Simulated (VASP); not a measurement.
# TiTe₂: zone-centre modes as displacements

TiTe₂ in the trigonal space group P3̄m1, a = 3.668 Å and c = 6.327 Å. Drawn is one of the zone-centre modes. The arrows give direction and relative size of each atom's displacement. Modes computed with LDA in VASP (12 × 12 × 6 k-points), at the computed lattice constants.

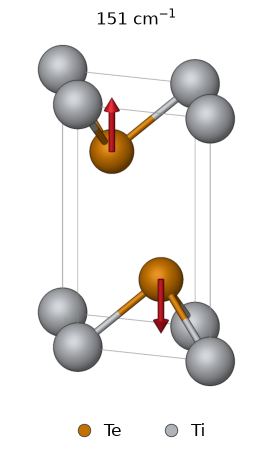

The mode at 151 cm⁻¹: the Ti atom stays at rest and the Te atoms move.

The run (VASP, DFPT phonons, LDA, TiTe2, 3 atoms, k-mesh 12×12×6, cutoff 450 eV) took 15 min on 4 MPI ranks of Intel Xeon Platinum 8488C (Sapphire Rapids), shared host.
